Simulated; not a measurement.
**Field-gradient calculation of ZnFeBO$_{4}$ (part 1 of 2)**

System: ZnFeBO$_{4}$ (Pmc2₁, 28 atoms in the cell).
Method: DFT, PBE, plane-wave PAW, default files, scalar-relativistic, spin-polarised.

The structure derives from a Materials Project entry. Figures and captions count atoms from 1; the log counts them from 0 in places.

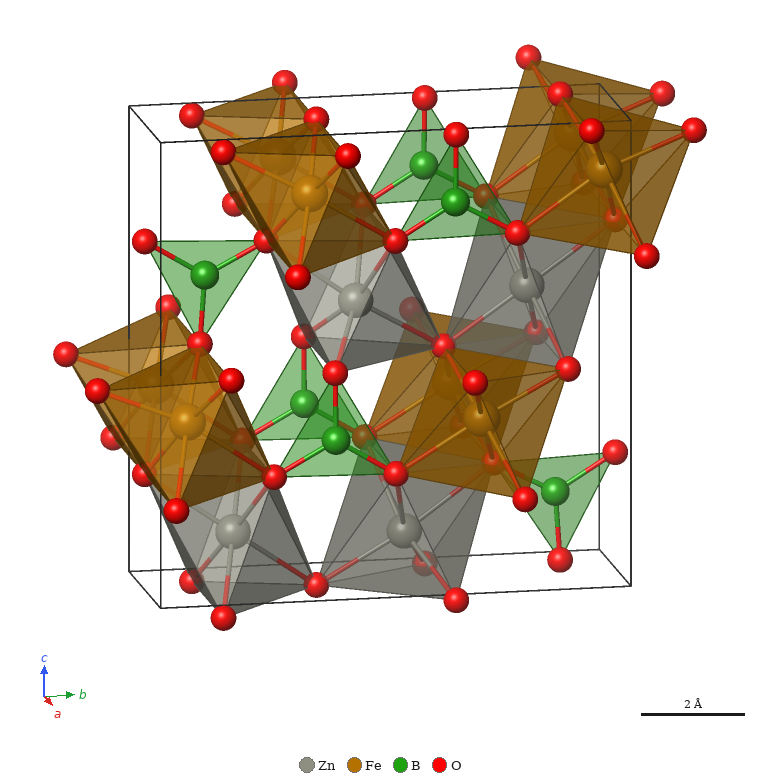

*The input geometry (polyhedral view of the cell of the calculation, seen slightly off an axis; polyhedra are completed across the faces of the cell). An atom can appear more than once, as a periodic image.*

The input:
```yaml
crystal:
  lattice:
    - [3.135353, 0.0, 0.0]
    - [0.0, 9.389032, 0.0]
    - [0.0, 0.0, 9.370163]
  atoms:
    - { symbol: Zn, position: [0.5, 0.187581, 0.116039] }
    - { symbol: Zn, position: [0.5, 0.812419, 0.616039] }
    - { symbol: Zn, position: [0.5, 0.551639, 0.100533] }
    - { symbol: Zn, position: [0.5, 0.448361, 0.600533] }
    - { symbol: Fe, position: [0.0, 0.316836, 0.875401], spin: 5.0 }
    - { symbol: Fe, position: [0.0, 0.683164, 0.375401], spin: 5.0 }
    - { symbol: Fe, position: [0.0, 0.943056, 0.89716], spin: 5.0 }
    - { symbol: Fe, position: [0.0, 0.056944, 0.39716], spin: 5.0 }
    - { symbol: B, position: [0.5, 0.872477, 0.170126] }
    - { symbol: B, position: [0.5, 0.127523, 0.670126] }
    - { symbol: B, position: [0.0, 0.626946, 0.842781] }
    - { symbol: B, position: [0.0, 0.373054, 0.342781] }
    - { symbol: O, position: [0.5, 0.882904, 0.022674] }
    - { symbol: O, position: [0.5, 0.117096, 0.522674] }
    - { symbol: O, position: [0.0, 0.628686, 0.987413] }
    - { symbol: O, position: [0.0, 0.371314, 0.487413] }
    - { symbol: O, position: [0.5, 0.364773, 0.993352] }
    - { symbol: O, position: [0.5, 0.635227, 0.493352] }
    - { symbol: O, position: [0.0, 0.13376, 0.972838] }
    - { symbol: O, position: [0.0, 0.86624, 0.472838] }
    - { symbol: O, position: [0.5, 0.741585, 0.238032] }
    - { symbol: O, position: [0.5, 0.258415, 0.738032] }
    - { symbol: O, position: [0.0, 0.758783, 0.770208] }
    - { symbol: O, position: [0.0, 0.241217, 0.270208] }
    - { symbol: O, position: [0.5, 6.7e-05, 0.248331] }
    - { symbol: O, position: [0.5, 0.999933, 0.748331] }
    - { symbol: O, position: [0.0, 0.499169, 0.76511] }
    - { symbol: O, position: [0.0, 0.500831, 0.26511] }
magnetization:
  spin_polarized: true
kpoints:
  mp_grid: { grid: [7, 3, 3] }
scf:
  occupations: { method: fermi_dirac, width: 0.02 }
hamiltonian:
  xc: pbe
  pseudopotentials: { kind: paw }
output:
  forces: true
  stress: true
  populations: true
  efg:
    quadrupole_moments_barn: { Zn: 0.122, Fe: 0.16, B: 0.04059, O: -0.02558 }
    contact_densities: true
```

Hardware: 2 threads of Intel Xeon @ 2.50GHz (Skylake/Cascade Lake), 189 GiB of memory available, shared host.

Launched with:
```bash
dft run input.yaml --threads 2 --pin off --max-ram 5120MiB --backend cpu --events-out ev --progress --plain --runs-dir out
```

Log:
```
Warning: where an SCF of this run starts from atoms to list the orders of its open shells, Fe (sites 4, 5, 6, 7, from 0) starts with 4.00 μB on its 3d shell, in the place of the 5.00 μB that the deck gives it: its open shells can hold no more by Hund's first rule. To start from spheres of the given moment, type scf.initial_density.shell_occupations: []
Engine: dft, x86_64-unknown-linux-gnu
Pseudopotentials: kind: paw
Pseudopotential: Zn, paw, valence charge 12, recommended cutoff 420 eV (normal), Zn.paw
Pseudopotential: Fe, paw, valence charge 16, recommended cutoff 420 eV (normal), Fe.paw
Pseudopotential: B, paw, valence charge 3, recommended cutoff 420 eV (normal), B.paw
Pseudopotential: O, paw, valence charge 6, recommended cutoff 420 eV (normal), O.paw
Functional definition: PBE
  parameter kappa = 0.804
  parameter beta = 0.06672455060314922
  exchange = pbe_x(kappa = kappa, mu = beta*pi^2/3)
  correlation = pbe_c(beta = beta)
Crystal: 28 atoms, lattice volume = 275.838 Å³
Basis set: ecut = 420 eV, 5427 PW (Γ), exchange–correlation on 48×128×128 points (8 copies of the dense FFT grid, shifted against one another)
Bands: 148, of which v1, the nominal top of the filled ones, is band 110 counted from 1 (109 counted from 0)
Symmetry: 4 space group operations
Space group: Pmc21 (ITA 26), of the structure as read, at distance tolerance 6.5e-5 Å
Magnetic group: BNS 26.66 (UNI 164), of the structure as read, at distance tolerance 6.5e-5 Å
k-points: 16 of 63 (time reversal used)
Non-local potential: Zn, projectors of the file, l = 0: 2, l = 1: 2, l = 2: 3, l = 3: 1
Non-local potential: Fe, projectors of the file, l = 0: 3, l = 1: 2, l = 2: 3, l = 3: 1
Non-local potential: B, projectors of the file, l = 0: 2, l = 1: 2, l = 2: 1
Non-local potential: O, projectors of the file, l = 0: 2, l = 1: 2, l = 2: 1
PAW form: soft (Blöchl's): semilocal exchange-correlation on the pseudo side does not see the compensation charge
PAW one-centre angular grid: Zn, 590 points (default); XC on 64 Gauss nodes
PAW one-centre angular grid: Fe, 590 points (default); XC on 64 Gauss nodes
PAW one-centre angular grid: B, 110 points (default); XC on 64 Gauss nodes
PAW one-centre angular grid: O, 110 points (default); XC on 64 Gauss nodes
Initial density: superposition of atomic densities (chi_scale 0.1, normalization cell, long waves kept (reshape's long-wave potential 0.42 eV rms))
Starting moments: Σ|m| = 20 μB on 4 of 28 sites
Initial wavefunctions: pseudopotential atomic-orbital guess
Functional: x = pbe(κ = 0.804, μ = 0.2195149727645171), c = pbe(β = 0.06672455060314922)
SCF iter   1: F=—  HF=-40913.680833 eV  |F-HF|=—  |Δ(HF+E_count)|=         —  Δρ=8.77e-2 (↑5.99e-2 ↓8.77e-2)  dr2=4.66e1  dr2_m=2.50e0  M=13.719 μB ∫|m|=13.884 μB  β_m=0.30  ethr=3.10e-3  ⟨swp⟩=6.2  Hψ=17592  notcnv=0  defer=74
Mixer restart at iter 1: flushing history
preconditioner: auto → Kerker (q_TF=auto, 2.627 Å⁻¹)  [metal: Δε(μ)=0.004 eV  Ē_g=14.137 eV  σ=0.020 eV  W_gap=0.05  n_scr=86 (ndim 8)  ℏωp=30.7 eV  f_vac=0.000  D(μ)=21.94/eV (n_scr^D=238)]
spin=Collinear: Kerker preconditioning applied to the charge; magnetization (m = ρ↑ − ρ↓) channel mixes plain (no charge-response kernel on spin).
SCF iter   2: F=—  HF=-40909.953864 eV  |F-HF|=—  |Δ(HF+E_count)|=    3.73e0  Δρ=4.04e-2 (↑4.04e-2 ↓3.78e-2)  dr2=1.33e1  dr2_m=9.43e-1  M=15.432 μB ∫|m|=15.573 μB  β_m=0.40  ethr=3.10e-3  ⟨swp⟩=3.0  Hψ=9708  notcnv=0  defer=802
SCF iter   3: F=—  HF=-40907.783338 eV  |F-HF|=—  |Δ(HF+E_count)|=    2.17e0  Δρ=2.32e-2 (↑1.99e-2 ↓2.32e-2)  dr2=5.29e0  dr2_m=3.72e-1  M=15.454 μB ∫|m|=15.607 μB  β_m=0.54  ethr=3.10e-3  ⟨swp⟩=2.9  Hψ=8240  notcnv=0  defer=785
SCF iter   4: F=—  HF=-40906.759185 eV  |F-HF|=—  |Δ(HF+E_count)|=    1.02e0  Δρ=8.91e-3 (↑6.66e-3 ↓8.91e-3)  dr2=1.12e0  dr2_m=2.69e-2  M=15.686 μB ∫|m|=15.866 μB  β_m=0.61  ethr=2.40e-3  ⟨swp⟩=2.9  Hψ=7453  notcnv=0  defer=783
SCF iter   5: F=—  HF=-40906.741272 eV  |F-HF|=—  |Δ(HF+E_count)|=   1.79e-2  Δρ=7.71e-3 (↑5.52e-3 ↓7.71e-3)  dr2=4.76e-1  dr2_m=3.96e-2  M=15.819 μB ∫|m|=15.996 μB  β_m=0.77  ethr=5.11e-4  ⟨swp⟩=2.2  Hψ=7693  notcnv=0  defer=781
SCF iter   6: F=—  HF=-40906.749201 eV  |F-HF|=—  |Δ(HF+E_count)|=   7.93e-3  Δρ=5.93e-3 (↑3.16e-3 ↓5.93e-3)  dr2=2.18e-1  dr2_m=1.20e-2  M=15.735 μB ∫|m|=15.913 μB  β_m=0.75  ethr=2.16e-4  ⟨swp⟩=2.0  Hψ=7392  notcnv=0  defer=781
SCF iter   7: F=—  HF=-40906.743528 eV  |F-HF|=—  |Δ(HF+E_count)|=         —  Δρ=3.50e-3 (↑3.50e-3 ↓1.73e-3)  dr2=5.71e-2  dr2_m=7.40e-3  M=15.806 μB ∫|m|=15.983 μB  β_m=0.75  ethr=9.89e-5  ⟨swp⟩=2.9  Hψ=9393  notcnv=0  defer=782
SCF iter   8: F=—  HF=-40906.742142 eV  |F-HF|=—  |Δ(HF+E_count)|=   1.39e-3  Δρ=1.93e-3 (↑7.60e-4 ↓1.93e-3)  dr2=2.91e-2  dr2_m=1.91e-3  M=15.788 μB ∫|m|=15.966 μB  β_m=0.82  ethr=2.59e-5  ⟨swp⟩=2.9  Hψ=8807  notcnv=0  defer=782
SCF iter   9: F=—  HF=-40906.742959 eV  |F-HF|=—  |Δ(HF+E_count)|=   8.17e-4  Δρ=2.21e-3 (↑2.21e-3 ↓1.19e-3)  dr2=2.10e-2  dr2_m=2.76e-3  M=15.870 μB ∫|m|=16.046 μB  β_m=0.70  ethr=1.32e-5  ⟨swp⟩=2.3  Hψ=8457  notcnv=0  defer=782
SCF iter  10: F=—  HF=-40906.740787 eV  |F-HF|=—  |Δ(HF+E_count)|=   2.17e-3  Δρ=6.89e-4 (↑5.84e-4 ↓6.89e-4)  dr2=2.40e-3  dr2_m=5.68e-4  M=15.883 μB ∫|m|=16.059 μB  β_m=0.85  ethr=9.54e-6  ⟨swp⟩=2.0  Hψ=8580  notcnv=0  defer=782
SCF iter  11: F=—  HF=-40906.741032 eV  |F-HF|=—  |Δ(HF+E_count)|=   2.45e-4  Δρ=4.54e-4 (↑3.05e-4 ↓4.54e-4)  dr2=9.30e-4  dr2_m=1.82e-4  M=15.914 μB ∫|m|=16.089 μB  β_m=0.93  ethr=1.09e-6  ⟨swp⟩=2.3  Hψ=7729  notcnv=0  defer=782
SCF iter  12: F=—  HF=-40906.741035 eV  |F-HF|=—  |Δ(HF+E_count)|=   3.17e-6  Δρ=2.13e-4 (↑1.04e-4 ↓2.13e-4)  dr2=2.67e-4  dr2_m=2.27e-5  M=15.926 μB ∫|m|=16.101 μB  β_m=0.96  ethr=4.23e-7  ⟨swp⟩=2.0  Hψ=8197  notcnv=0  defer=782
SCF iter  13: F=—  HF=-40906.741097 eV  |F-HF|=—  |Δ(HF+E_count)|=   6.17e-5  Δρ=1.70e-4 (↑1.05e-4 ↓1.70e-4)  dr2=1.73e-4  dr2_m=9.36e-6  M=15.931 μB ∫|m|=16.106 μB  β_m=0.81  ethr=1.21e-7  ⟨swp⟩=2.0  Hψ=7117  notcnv=0  defer=782
SCF iter  14: F=—  HF=-40906.741045 eV  |F-HF|=—  |Δ(HF+E_count)|=   5.14e-5  Δρ=7.48e-5 (↑4.57e-5 ↓7.48e-5)  dr2=7.62e-5  dr2_m=2.16e-6  M=15.934 μB ∫|m|=16.109 μB  β_m=0.85  ethr=7.89e-8  ⟨swp⟩=2.0  Hψ=7076  notcnv=0  defer=782
SCF iter  15: F=—  HF=-40906.740975 eV  |F-HF|=—  |Δ(HF+E_count)|=   7.03e-5  Δρ=3.99e-5 (↑2.10e-5 ↓3.99e-5)  dr2=1.15e-5  dr2_m=8.82e-7  M=15.935 μB ∫|m|=16.110 μB  β_m=0.84  ethr=3.46e-8  ⟨swp⟩=2.1  Hψ=6609  notcnv=0  defer=782
SCF iter  16: F=—  HF=-40906.740976 eV  |F-HF|=—  |Δ(HF+E_count)|=   1.23e-6  Δρ=2.35e-5 (↑2.35e-5 ↓1.98e-5)  dr2=7.41e-6  dr2_m=4.63e-7  M=15.933 μB ∫|m|=16.108 μB  β_m=0.80  ethr=5.21e-9  ⟨swp⟩=2.0  Hψ=7918  notcnv=0  defer=782
SCF iter  17: F=—  HF=-40906.740975 eV  |F-HF|=—  |Δ(HF+E_count)|=   5.44e-7  Δρ=1.22e-5 (↑1.22e-5 ↓7.75e-6)  dr2=3.78e-6  dr2_m=7.78e-8  M=15.933 μB ∫|m|=16.108 μB  β_m=0.87  ethr=3.37e-9  ⟨swp⟩=2.0  Hψ=6647  notcnv=0  defer=782
SCF iter  18: F=—  HF=-40906.740975 eV  |F-HF|=—  |Δ(HF+E_count)|=   2.50e-7  Δρ=9.27e-6 (↑9.27e-6 ↓7.01e-6)  dr2=1.56e-6  dr2_m=1.89e-8  M=15.933 μB ∫|m|=16.108 μB  β_m=0.76  ethr=1.72e-9  ⟨swp⟩=2.0  Hψ=8100  notcnv=0  defer=782
SCF iter  19: F=—  HF=-40906.740975 eV  |F-HF|=—  |Δ(HF+E_count)|=   2.92e-7  Δρ=6.84e-6 (↑6.84e-6 ↓3.55e-6)  dr2=5.73e-7  dr2_m=3.13e-8  M=15.933 μB ∫|m|=16.108 μB  β_m=0.76  ethr=7.11e-10  ⟨swp⟩=2.0  Hψ=8088  notcnv=0  defer=782
SCF iter  20: F=—  HF=-40906.740975 eV  |F-HF|=—  |Δ(HF+E_count)|=   8.97e-8  Δρ=2.72e-6 (↑1.64e-6 ↓2.72e-6)  dr2=7.04e-8  dr2_m=2.16e-9  M=15.933 μB ∫|m|=16.108 μB  β_m=0.80  ethr=2.61e-10  ⟨swp⟩=2.5  Hψ=7158  notcnv=0  defer=782
SCF iter  21: F=—  HF=-40906.740975 eV  |F-HF|=—  |Δ(HF+E_count)|=   1.27e-8  Δρ=4.76e-6 (↑1.19e-6 ↓4.76e-6)  dr2=1.06e-7  dr2_m=1.20e-8  M=15.933 μB ∫|m|=16.108 μB  β_m=0.90  ethr=3.20e-11  ⟨swp⟩=2.7  Hψ=7818  notcnv=0  defer=782
SCF iter  22: F=—  HF=-40906.740975 eV  |F-HF|=—  |Δ(HF+E_count)|=  6.77e-10  Δρ=4.77e-6 (↑1.22e-6 ↓4.77e-6)  dr2=1.27e-7  dr2_m=1.04e-8  M=15.933 μB ∫|m|=16.108 μB  β_m=0.94  ethr=3.20e-11  ⟨swp⟩=1.8  Hψ=5130  notcnv=0  defer=782
SCF iter  23: F=-40906.740975 eV  HF=-40906.740975 eV  |F-HF|=8.67e-9  |Δ(HF+E_count)|=   1.74e-9  Δρ=1.33e-6 (↑6.08e-7 ↓1.33e-6)  dr2=7.36e-9  dr2_m=8.57e-10  M=15.933 μB ∫|m|=16.108 μB  ethr=3.20e-11  ⟨swp⟩=10.6  Hψ=21024  notcnv=0
SCF 1 converged in 23 iterations: F = -40906.740975 eV  dr2 = 7.36e-9
  greatest PAW one-centre occupation: 1.003 electrons in one spin orbital (limit 2), on the Fe atom at site 7 (counted from 0), in its partial waves of l = 1
```

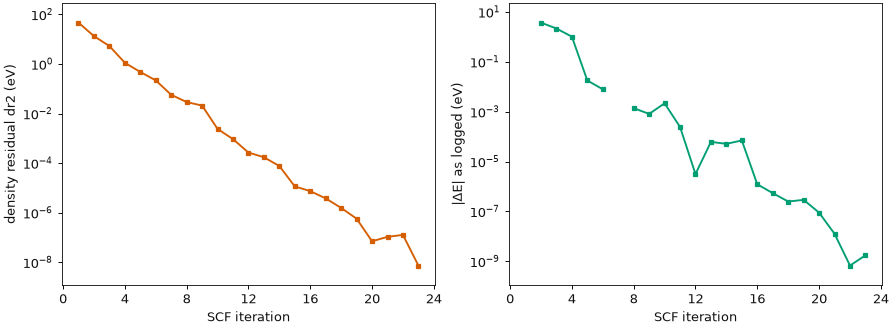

*Convergence of the self-consistent field: density residual dr2 and size of the energy change against the SCF iteration.*

The residual falls almost steadily, with no more than small rises.

```
WARN: an SCF from antiferromagnetic starting moments (0.00, 0.00, 0.00, 0.00, -5.00, 5.00, -5.00, 5.00, 0.00, 0.00, 0.00, 0.00, 0.00, 0.00, 0.00, 0.00, 0.00, 0.00, 0.00, 0.00, 0.00, 0.00, 0.00, 0.00, 0.00, 0.00, 0.00, 0.00 Bohr magnetons, atom by atom) was not made, by what the run has read of turns of its moments that order reads lower: the deck asks for what bars it, or types moments that do (magnetization.spin_polarized, in the input reference, names some of the keys), or the run goes by scf.lower_state_search: light, the default, which as a rule tries one only behind a close that has lost an order of both signs, or on which an open d or half-filled 4f shell of a PAW file has lost a moment that was set nearer to Hund's than to what is left; or, under a Hubbard U, one that names an f shell that the input leaves bare beside given moments, or a larger moment for a shell of low spin that is given one. standard, with a start from the atoms, tries one behind each close (in a relaxation, ahead of its steps or at their end). To set out from that order, type those moments (crystal.atoms[].spin; where shells were raised to Hund's moment, beside crystal.symmetry.detect: false) under scf.lower_state_search: light. The bands of the close that named these starting moments, or of the one ahead of a search that led to it (under cold or Methfessel-Paxton smearing those of the Gaussian ahead of it) read a cost of -84.77 meV for the turn to them, carried on from a small turn (-84.77 by the pairs of d shells alone)
SCF converged after 23 iterations
Magnetization: 15.9329 μB (117.9665 up, 102.0335 down)
Absolute magnetization: 16.1192 μB (∫|ρ↑−ρ↓|, with the PAW one-centre terms)
Spin contamination: 0.1450 ħ² per cell (⟨S²⟩ above its minimum at these occupations)
Per-site moments (μB) at R_I (Å): [(0.020558030842316482, 0.834162596486529), (0.02055803084231639, 0.8341625964865292), (0.00917012993014778, 0.8339096935596624), (0.009170129930147933, 0.8339096935596624), (2.886568489594854, 0.8028620644193445), (2.8865684895948562, 0.8028620644193447), (3.46294556076369, 0.7944055582520527), (3.46294556076369, 0.7944055582520527), (0.015535140957777683, 0.5708590778767643), (0.015535140957777622, 0.5708590778767648), (0.0016942054281102762, 0.5590711005944978), (0.001694205428110149, 0.5590711005944978), (0.12947803736356397, 0.5713592606815457), (0.12947803736356395, 0.5713592606815459), (0.012048625434565042, 0.5590711005944978), (0.01204862543456571, 0.5590711005944978), (0.163524395884508, 0.8127082181685538), (0.16352439588450832, 0.8127082181685539), (0.10405793417554542, 0.7944055582520527), (0.10405793417554439, 0.7944055582520527), (0.06770949951298394, 0.5708590778767643), (0.06770949951298405, 0.5708590778767648), (0.04827119960638668, 0.5825795754045192), (0.04827119960638671, 0.5825795754045192), (0.0912648462918616, 0.5792743383336233), (0.09126484629186166, 0.5792743383336233), (0.015037489635550742, 0.5788190669100056), (0.015037489635550861, 0.5788190669100055)]
Free energy (F): -40906.740975 eV
Harris-Foulkes:  -40906.740975 eV  (|F-HF|=8.67e-9)
Internal energy: -40906.730754 eV  (E = F + TS)
E sigma→0 (E₀):  -40906.735864 eV
Entropy (-TS):   -0.010221 eV (-0.365 meV/atom)
Fermi energy:    8.992126 eV
--- Per-component energies (eV) ---
  E_band       = -1373.249628
  E_kinetic    = 4877.678470
  E_local      = -24012.165341  (includes V_loc(G=0)·N_el)
  E_nonlocal   = 4207.310982
  E_hartree    = 9705.087956
  E_xc         = -2305.165755
  E_vxc        = -2442.495112  (∫ρ·V_xc dr)
  E_paw        = -15654.443770  (= ΣΔE_a)
  E_vpaw       = -3413.799464  (= ΣTr[D̂ρ^β])
  E_aug_tail   = 0.041652  (compensation charges beyond the density's cutoff)
  E_ewald      = -17725.074948
  E_smearing   = -0.010221  (= −TS)
  E_closure    = 0.000000  (closes the sum)
  Σ components = -40906.740975   (vs F -40906.740975, Δ=0.00e0)
--- Forces (eV/Å), atoms counted from 1 ---
  atom   1  Zn     0.00000000    -0.39320748     0.41515902
  atom   2  Zn     0.00000000     0.39320748     0.41515902
  atom   3  Zn     0.00000000     0.19775621    -0.10437052
  atom   4  Zn     0.00000000    -0.19775621    -0.10437052
  atom   5  Fe     0.00000000    -0.04633015     0.89997536
  atom   6  Fe     0.00000000     0.04633015     0.89997536
  atom   7  Fe     0.00000000     0.07776559     0.26278959
  atom   8  Fe     0.00000000    -0.07776559     0.26278959
  atom   9  B      0.00000000     0.62178105    -0.20709348
  atom  10  B      0.00000000    -0.62178105    -0.20709348
  atom  11  B      0.00000000     0.52285222     0.10799293
  atom  12  B      0.00000000    -0.52285222     0.10799293
  atom  13  O      0.00000000     0.03331457     0.16708103
  atom  14  O      0.00000000    -0.03331457     0.16708103
  atom  15  O      0.00000000    -0.23778801     0.04236890
  atom  16  O      0.00000000     0.23778801     0.04236890
  atom  17  O      0.00000000     0.19280914    -0.16552239
  atom  18  O      0.00000000    -0.19280914    -0.16552239
  atom  19  O      0.00000000     0.18315448    -0.48036142
  atom  20  O      0.00000000    -0.18315448    -0.48036142
  atom  21  O      0.00000000     0.17279260    -0.52442050
  atom  22  O      0.00000000    -0.17279260    -0.52442050
  atom  23  O      0.00000000    -0.35244557    -0.10710575
  atom  24  O      0.00000000     0.35244557    -0.10710575
  atom  25  O      0.00000000    -0.22141779    -0.29154692
  atom  26  O      0.00000000     0.22141779    -0.29154692
  atom  27  O      0.00000000    -0.03957645    -0.01495242
  atom  28  O      0.00000000     0.03957645    -0.01495242
  max |Σ_I F_I| component: 1.31e-5 eV/Å
--- Stress (GPa, compression-positive) ---
        1.162812       0.000000       0.000000
        0.000000      -1.004818       0.000000
        0.000000       0.000000      -0.003019
  P = ⅓ Tr σ = 0.0517 GPa (0.517 kbar)
```

The run behind this (28 atoms in its input) took 6.8 min (wall time) on 2 threads of Intel Xeon at 2.5 GHz (Skylake/Cascade Lake). The machine was shared with other jobs. The program was a development build.
